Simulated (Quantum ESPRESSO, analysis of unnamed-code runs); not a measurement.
# MgF2 (P4_2/mnm), nudged elastic band: V_F hop (2.8 Å) (q = 0) (Quantum ESPRESSO), part 3 of 3

How high is the barrier when F changes place in MgF2 (P4_2/mnm)? The case: V_F hop (2.8 Å), charge 0, in a cell of 72 host atoms with 1 F taken out.

Quantum ESPRESSO 7.5; Quantum ESPRESSO plane-wave DFT, PBEsol, GBRV 1.5 PBEsol potentials; nudged elastic band between two relaxed defect structures.

So far: Set-up; Relaxation of the start point, charge 0; Relaxation of the end point, charge 0.

## Step 4: Nudged elastic band, charge 0

3 movable images are laid between the ends by interpolation. Each image feels the true force across the path and a spring force along it. The highest image is set to climb to the top of the path.

This step: Quantum ESPRESSO plane-wave DFT, PBEsol, GBRV 1.5 PBEsol potentials; nudged elastic band between two relaxed defect structures.

The input, neb.in:

```
BEGIN
BEGIN_PATH_INPUT
&PATH
  restart_mode = 'from_scratch'
  string_method = 'neb'
  nstep_path = 45
  ds = 1.5
  opt_scheme = 'broyden'
  num_of_images = 5
  k_max = 0.3
  k_min = 0.2
  CI_scheme = 'auto'
  path_thr = 0.06
/
END_PATH_INPUT
BEGIN_ENGINE_INPUT
&CONTROL
  prefix = 'pwscf'
  outdir = './tmp'
  pseudo_dir = './pseudo'
  disk_io = 'low'
/
&SYSTEM
  ibrav = 0
  nat = 71
  ntyp = 2
  ecutwfc = 36
  ecutrho = 288
  nbnd = 289
  occupations = 'fixed'
  nspin = 2
  starting_magnetization(1) = 0.05
  starting_magnetization(2) = 0.0714
  tot_magnetization = 1
  nosym = .true.
/
&ELECTRONS
  conv_thr = 7d-08
  electron_maxstep = 100
  mixing_beta = 0.3
/
ATOMIC_SPECIES
Mg    24.3050 mg_pbesol_v1.4.uspp.F.UPF
F     18.9984 f_pbesol_v1.4.uspp.F.UPF
CELL_PARAMETERS angstrom
   9.1949209707    0.0000000000    0.0000000000
   0.0000000000    9.1949209707    0.0000000000
   0.0000000000    0.0000000000    9.1306547926
BEGIN_POSITIONS
FIRST_IMAGE
ATOMIC_POSITIONS crystal
Mg     0.2495303181    0.2495646960    0.1665656284
Mg    -0.0003081952   -0.0000038884    0.0000940967
F      0.3483662546    0.3480813755    0.0000049859
F      0.4016315426    0.0985059137    0.1667485516
F      0.1511616840    0.1513179178   -0.0000513006
F      0.0982876677    0.4013526693    0.1667029636
Mg     0.2497670736    0.2501187223    0.5000171669
Mg    -0.0000857413   -0.0001752219    0.3334329810
F      0.3483376036    0.3484080707    0.3333783539
F      0.4014602290    0.0987418277    0.5002909262
F      0.1513524944    0.1513393361    0.3333063860
F      0.0976383175    0.4010335557    0.5001723481
Mg     0.2496295172    0.2498818792    0.8333588550
Mg     0.0000199940    0.0002143796    0.6667794338
F      0.3476824744    0.3494701968    0.6666173419
F      0.4013691963    0.0984043877    0.8332493489
F      0.1515780960    0.1516040817    0.6667091178
F      0.0980732465    0.4013877060    0.8333988182
Mg     0.2501181205    0.7499976885    0.1667092355
Mg    -0.0001827946    0.5001063051    0.0001228526
F      0.3485662551    0.8485405107    0.0002469140
F      0.4010374777    0.5981342575    0.1656461029
F      0.1509330510    0.6518082458    0.0002941814
F      0.0985313240    0.9013883045    0.1667554761
Mg     0.2502475976    0.7499551752    0.5002439586
Mg     0.0000288900    0.4999104384    0.3335369259
F      0.3486735227    0.8484559389    0.3339888497
F      0.1521391954    0.6510383382    0.3338977181
F      0.0986203830    0.9016385878    0.5001608016
Mg     0.2498498106    0.7501052623    0.8337651012
Mg    -0.0000840144    0.5000700011    0.6666585307
F      0.3494825442    0.8477262504    0.6664159183
F      0.4010342305    0.5984723180    0.8352837068
F      0.1515686606    0.6516809560    0.6666743429
F      0.0986621675    0.9018351613    0.8334955114
Mg     0.7503490931    0.2499240790    0.1667178010
Mg     0.5001286724   -0.0000233510    0.0001625491
F      0.8483630153    0.3486487623   -0.0000160388
F      0.9015628451    0.0986548748    0.1668693658
F      0.6516251001    0.1514890212    0.0001457972
F      0.5986912533    0.4011258369    0.1662655127
Mg     0.7495174552    0.2503106156    0.5001075010
Mg     0.5001634028    0.0002285884    0.3333995711
F      0.8479776936    0.3489233049    0.3338384102
F      0.9014716461    0.0986911141    0.5000912071
F      0.6515205697    0.1519261863    0.3334476525
F      0.5953383871    0.4030251859    0.5003018352
Mg     0.7499348931    0.2500658030    0.8335081466
Mg     0.5002600569    0.0000353829    0.6668919851
F      0.8474313866    0.3493987811    0.6664807521
F      0.9015048834    0.0989343442    0.8333033102
F      0.6516369364    0.1517154455    0.6667507625
F      0.5979414883    0.4009094841    0.8334821723
Mg     0.7498457986    0.7496532438    0.1668112702
Mg     0.5000026787    0.4995347995    0.0000909188
F      0.8483269192    0.8485530840    0.0004998549
F      0.9015544709    0.5984717937    0.1670511970
F      0.6519475775    0.6506909728   -0.0000277424
F      0.5982995714    0.9010778166    0.1668749732
Mg     0.7498619551    0.7504294589    0.5002069955
Mg     0.4998822167    0.4994537986    0.3317522712
F      0.8482898119    0.8485410229    0.3333266993
F      0.9019643998    0.5991859289    0.5000830596
F      0.6510337927    0.6512110131    0.3338885832
F      0.5994875026    0.9026463673    0.4998945366
Mg     0.7501896359    0.7502379912    0.8337852234
Mg     0.4996246023    0.5002374855    0.6685514323
F      0.8487540022    0.8485134205    0.6668253835
F      0.9014517742    0.5986413345    0.8332901578
F      0.6504108089    0.6521085555    0.6670002757
F      0.5989351233    0.9019339677    0.8338346566
INTERMEDIATE_IMAGE
ATOMIC_POSITIONS crystal
Mg     0.2495994693    0.2496367102    0.1665650678
Mg    -0.0001849744    0.0000203380    0.0001283388
[... 69 atom lines left out ...]
INTERMEDIATE_IMAGE
ATOMIC_POSITIONS crystal
Mg     0.2496633714    0.2497027764    0.1665652925
Mg    -0.0000654444    0.0000495105    0.0001662305
[... 69 atom lines left out ...]
INTERMEDIATE_IMAGE
ATOMIC_POSITIONS crystal
Mg     0.2497310166    0.2497713363    0.1665604080
Mg     0.0000811314    0.0000838060    0.0002087116
[... 69 atom lines left out ...]
LAST_IMAGE
ATOMIC_POSITIONS crystal
Mg     0.2498069927    0.2498505514    0.1665615858
Mg     0.0002055761    0.0001241177    0.0002593191
[... 12 atom lines left out ...]
F      0.3481903690    0.3489835584    0.6666565617
[... 9 atom lines left out ...]
Mg     0.2499049367    0.7503446411    0.5001522612
[... 6 atom lines left out ...]
F      0.3480270117    0.8488198968    0.6671055744
F      0.4019801189    0.5988281121    0.8330486429
[... 13 atom lines left out ...]
F      0.5984602591    0.4020158088    0.5002623474
[... 5 atom lines left out ...]
F      0.5988103691    0.4020436591    0.8327437368
[... 6 atom lines left out ...]
Mg     0.7498650911    0.7501940060    0.4984106174
Mg     0.4997586566    0.4998990286    0.3330114141
[... 2 atom lines left out ...]
F      0.6508210172    0.6515385956    0.3322081808
F      0.5983830494    0.9011933589    0.5002238378
[... 1 atom line left out ...]
Mg     0.4999402228    0.5004749278    0.6665210732
[... 2 atom lines left out ...]
F      0.4015053970    0.5989065413    0.5003369233
F      0.5985448279    0.9012030661    0.8333803652
END_POSITIONS
K_POINTS gamma
END_ENGINE_INPUT
END
```

Launch:

```
> OMP_NUM_THREADS=1 mpirun -n 4 neb.x -ni 2 -inp neb.in > neb.out
```

Log:

```text
[shortened: banners, details of potentials and solvers, and blank lines are left out]
[banner, memory and clock lines left out]
     path-images division:  nimage    =       2
     initial path length           =  5.3237 bohr
     initial inter-image distance  =  1.3309 bohr
     string_method                 =    neb
     restart_mode                  =    from_scratch
     opt_scheme                    =    broyden
     num_of_images                 =    5
     nstep_path                    =    45
     CI_scheme                     =    auto
     first_last_opt                =    F
     use_freezing                  =    F
     ds                            =    1.5000 a.u.
     k_max                         =    0.3000 a.u.
     k_min                         =    0.2000 a.u.
     path_thr                      =    0.0600 eV / A
     ------------------------------ iteration   1 ------------------------------
     Message from routine setup:
     the system is metallic, specify occupations
     Message from routine setup:
     the system is metallic, specify occupations
     Message from routine setup:
     the system is metallic, specify occupations
     activation energy (->) =   2.154566 eV
     activation energy (<-) =   2.154374 eV
     image        energy (eV)        error (eV/A)        frozen
         1     -72023.3340192            0.028314            T
         2     -72022.1426565            3.279746            F
         3     -72021.1794535            4.152924            F
         4     -72022.2342933            3.538034            F
         5     -72023.3338271            0.027936            T
     climbing image =  3
     path length          =  5.324 bohr
     inter-image distance =  1.331 bohr
     ------------------------------ iteration   2 ------------------------------
     Message from routine setup:
     the system is metallic, specify occupations
     Message from routine setup:
     the system is metallic, specify occupations
     activation energy (->) =   1.743284 eV
     activation energy (<-) =   1.743092 eV
     image        energy (eV)        error (eV/A)        frozen
         1     -72023.3340192            0.028314            T
         2     -72022.4246765            0.856783            F
         3     -72021.5907351            0.751201            F
         4     -72022.4804603            1.212611            F
         5     -72023.3338271            0.027936            T
     climbing image =  3
     path length          =  5.443 bohr
[...]
------------------------------ iteration   3 ------------------------------
     Message from routine setup:
     the system is metallic, specify occupations
     Message from routine setup:
     the system is metallic, specify occupations
     activation energy (->) =   1.647108 eV
     activation energy (<-) =   1.646916 eV
     image        energy (eV)        error (eV/A)        frozen
         1     -72023.3340192            0.028314            T
         2     -72022.4550865            0.560124            F
         3     -72021.6869116            0.512210            F
         4     -72022.5094633            0.731877            F
         5     -72023.3338271            0.027936            T
     climbing image =  3
     path length          =  5.459 bohr
[...]
------------------------------ iteration   4 ------------------------------
     Message from routine setup:
     the system is metallic, specify occupations
     Message from routine setup:
     the system is metallic, specify occupations
     activation energy (->) =   1.543988 eV
     activation energy (<-) =   1.543795 eV
     image        energy (eV)        error (eV/A)        frozen
         1     -72023.3340192            0.028314            T
         2     -72022.4906983            0.262093            F
         3     -72021.7900317            0.255437            F
         4     -72022.5536045            0.332509            F
         5     -72023.3338271            0.027936            T
     climbing image =  3
     path length          =  5.559 bohr
[...]
------------------------------ iteration   5 ------------------------------
     Message from routine setup:
     the system is metallic, specify occupations
     Message from routine setup:
     the system is metallic, specify occupations
     activation energy (->) =   1.516082 eV
     activation energy (<-) =   1.515890 eV
     image        energy (eV)        error (eV/A)        frozen
         1     -72023.3340192            0.028314            T
         2     -72022.5172138            0.210539            F
         3     -72021.8179371            0.230056            F
         4     -72022.5907321            0.201562            F
         5     -72023.3338271            0.027936            T
     climbing image =  3
     path length          =  5.601 bohr
[...]
------------------------------ iteration   6 ------------------------------
     Message from routine setup:
     the system is metallic, specify occupations
     Message from routine setup:
     the system is metallic, specify occupations
     activation energy (->) =   1.469126 eV
     activation energy (<-) =   1.468934 eV
     image        energy (eV)        error (eV/A)        frozen
         1     -72023.3340192            0.028314            T
         2     -72022.5578512            0.141353            F
         3     -72021.8648933            0.136606            F
         4     -72022.6558599            0.113189            F
         5     -72023.3338271            0.027936            T
     climbing image =  3
     path length          =  5.710 bohr
[...]
------------------------------ iteration   7 ------------------------------
     Message from routine setup:
     the system is metallic, specify occupations
     Message from routine setup:
     the system is metallic, specify occupations
     activation energy (->) =   1.450814 eV
     activation energy (<-) =   1.450622 eV
     image        energy (eV)        error (eV/A)        frozen
         1     -72023.3340192            0.028314            T
         2     -72022.5640716            0.109525            F
         3     -72021.8832050            0.128884            F
         4     -72022.6759242            0.103070            F
         5     -72023.3338271            0.027936            T
     climbing image =  3
     path length          =  5.779 bohr
[...]
------------------------------ iteration   8 ------------------------------
     Message from routine setup:
     the system is metallic, specify occupations
     Message from routine setup:
     the system is metallic, specify occupations
     activation energy (->) =   1.444447 eV
     activation energy (<-) =   1.444255 eV
     image        energy (eV)        error (eV/A)        frozen
         1     -72023.3340192            0.028314            T
         2     -72022.5621544            0.059307            F
         3     -72021.8895719            0.087020            F
         4     -72022.6787520            0.079665            F
         5     -72023.3338271            0.027936            T
     climbing image =  3
     path length          =  5.791 bohr
[...]
------------------------------ iteration   9 ------------------------------
     Message from routine setup:
     the system is metallic, specify occupations
     Message from routine setup:
     the system is metallic, specify occupations
     activation energy (->) =   1.438130 eV
     activation energy (<-) =   1.437938 eV
     image        energy (eV)        error (eV/A)        frozen
         1     -72023.3340192            0.028314            T
         2     -72022.5265902            0.382908            F
         3     -72021.8958890            0.150632            F
         4     -72022.6760507            0.266929            F
         5     -72023.3338271            0.027936            T
     climbing image =  3
     path length          =  6.053 bohr
[...]
------------------------------ iteration  10 ------------------------------
     Message from routine setup:
     the system is metallic, specify occupations
     Message from routine setup:
     the system is metallic, specify occupations
     activation energy (->) =   1.425335 eV
     activation energy (<-) =   1.425143 eV
     image        energy (eV)        error (eV/A)        frozen
         1     -72023.3340192            0.028314            T
         2     -72022.5585567            0.105837            F
         3     -72021.9086846            0.047517            F
         4     -72022.6963661            0.052910            F
         5     -72023.3338271            0.027936            T
     climbing image =  3
     path length          =  5.926 bohr
[...]
------------------------------ iteration  11 ------------------------------
     Message from routine setup:
     the system is metallic, specify occupations
     Message from routine setup:
     the system is metallic, specify occupations
     activation energy (->) =   1.424189 eV
     activation energy (<-) =   1.423997 eV
     image        energy (eV)        error (eV/A)        frozen
         1     -72023.3340192            0.028314            T
         2     -72022.5622564            0.064400            F
         3     -72021.9098306            0.043831            F
         4     -72022.6981314            0.060171            F
         5     -72023.3338271            0.027936            T
     climbing image =  3
     path length          =  5.924 bohr
[...]
------------------------------ iteration  12 ------------------------------
     Message from routine setup:
     the system is metallic, specify occupations
     Message from routine setup:
     the system is metallic, specify occupations
     activation energy (->) =   1.418991 eV
     activation energy (<-) =   1.418799 eV
     image        energy (eV)        error (eV/A)        frozen
         1     -72023.3340192            0.028314            T
         2     -72022.5751824            0.052622            F
         3     -72021.9150285            0.038670            F
         4     -72022.7005616            0.046876            F
         5     -72023.3338271            0.027936            T
     climbing image =  3
     path length          =  5.934 bohr
     inter-image distance =  1.483 bohr
     neb: convergence achieved in  12 iterations
```

Images along the path:

| image | path (Å) | energy (eV) | F70: x, y, z (Å) |
| --- | --- | --- | --- |
| 0 | 0.000 | 0.0000 | 5.980, 5.996, 6.090 |
| 1 | 0.861 | 0.7588 | 5.404, 6.090, 5.574 |
| 2 | 1.572 | 1.4190 | 4.908, 6.017, 5.119 |
| 3 | 2.279 | 0.6335 | 4.330, 5.870, 4.809 |
| 4 | 3.140 | 0.0002 | 3.692, 5.507, 4.568 |

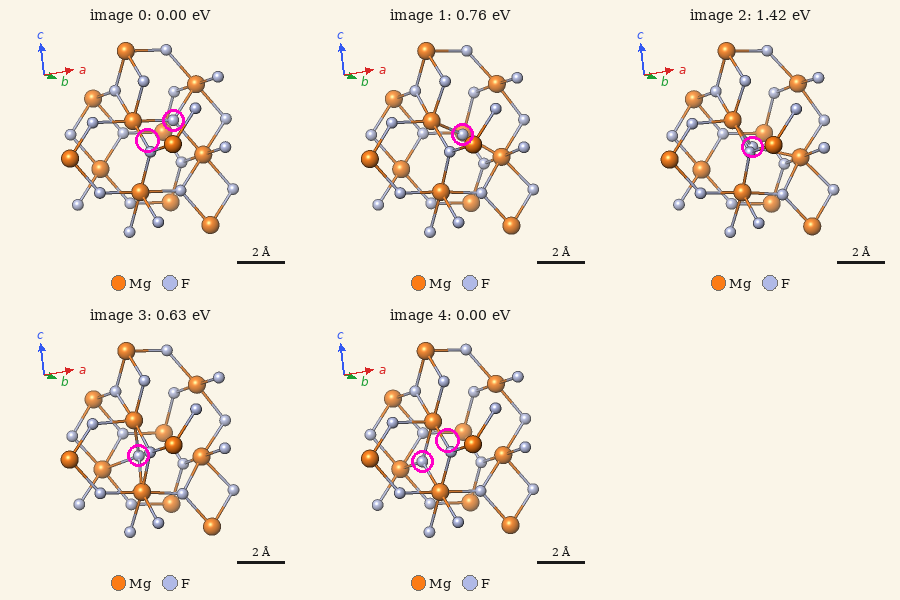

Images along the path; F70 is ringed. A ring with no atom in it marks the middle of the ideal hop.

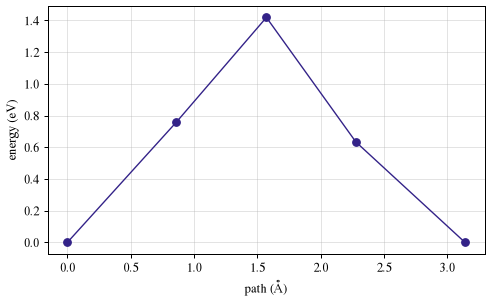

Energy along the path.

Read from the output:

```
barrier forward  : 1.419 eV
barrier backward : 1.419 eV
end less start   : 1.92e-4 eV
hop length       : 2.792 Å
```

The band met its tolerance of 0.06 eV/Å after 12 iterations, with image 2 on top (the start counts as 0). F70, which moves farthest between the ends, has 3 Mg at 1.97 to 1.99 Å nearest at the start and 2 Mg at 1.90 to 2.11 Å at the top.

## Step 5: What came out

```
barrier forward                         : 1.42 eV
barrier backward                        : 1.42 eV
end less start                          : 0.00 eV
hop length                              : 2.79 Å
band iterations, as the log counts them : 12
```

**Reading.** The top of the band lies 1.42 eV above the start and 1.42 eV above the end, which are alike in energy and neighbours. No record shows where the unpaired electron stands at the top, which bears on this barrier. With an assumed prefactor of 1e13 per second it gives one hop a second along this one path at about 550 K; whether such hops link up through the crystal wasn't checked. The order of the top as a saddle was not checked for all atoms, so a bent path could be lower. Limits: sampling at the zone centre alone can move energies of charged and open-shell states by tenths of an eV or more in cells of this size; PBEsol makes the gap too small and tends to spread out bound carriers. The cutoff of 36 Ry is under the 40 Ry advised for these potentials.

[Logs are printed without paths, hosts, clocks, repeated set-up lines and the standing remarks that a program may print on its own settings, such as how far it seeks lower states.]

[Hosts, paths, dates, database ids (printed as entryN), source tags and the programs' standing remarks are cut or masked in the printed files.]
